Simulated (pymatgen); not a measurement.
# X-ray and neutron powder patterns of LiFeF₃

LiFeF₃ (space group I4/mcm, No. 140), a = 5.651 Å and c = 7.819 Å (computed by DFT). Both patterns were computed from this one structure by kinematic theory, for Co Kα₁ radiation (1.7890 Å) and neutrons of 1.5402 Å (nuclear scattering alone). The axis Q = 4π sin θ/λ doesn’t depend on the wavelength, so lines of the same planes stand at the same place.

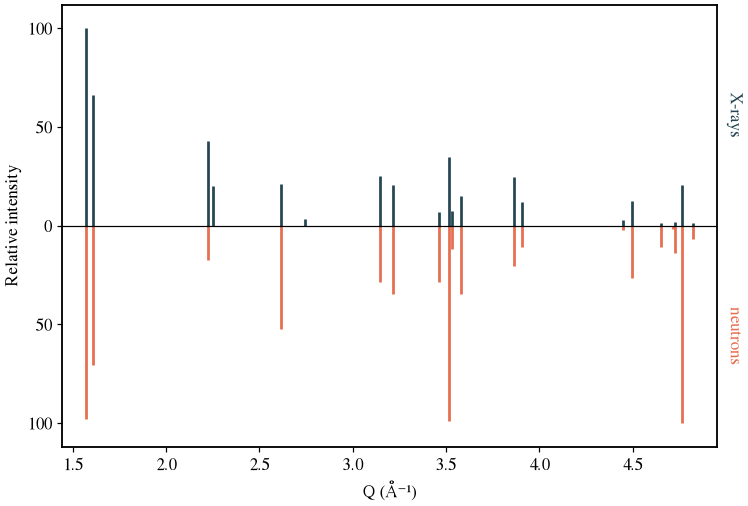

In the range that both cover, (110) (d = 3.996 Å) is the strongest line with X-rays and (314) (d = 1.319 Å) with neutrons. (314) goes from 20 % with X-rays to 100 % with neutrons. (200) goes from 43 % with X-rays to 18 % with neutrons. X-rays scatter from electrons, so Fe with 26 of them outweighs Li with 3, and the atoms' scattering falls off towards high Q. Neutrons scatter from nuclei, without such a fall-off, and with scattering lengths that have nothing to do with the number of electrons: 9.4 fm for Fe, 5.7 fm for F and −1.9 fm for Li. The negative sign of Li means a phase opposite to that of the other nuclei. The X-ray pattern was computed with B factors of 0.8 to 1.4 Å², the neutron pattern with B factors of 1.1 to 1.9 Å². Both patterns are scaled to their strongest line in the range shown; lines under about 1 % are missing. Whether LiFeF₃ takes this structure at room conditions isn't tested here.

What the underlying runs cost (pymatgen, LiFeF3), all on 1 thread of Arm Neoverse N1, shared host:

| run | wall time |
| --- | --- |
| X-ray powder pattern | 2.3 s |
| neutron powder pattern | 2.4 s |
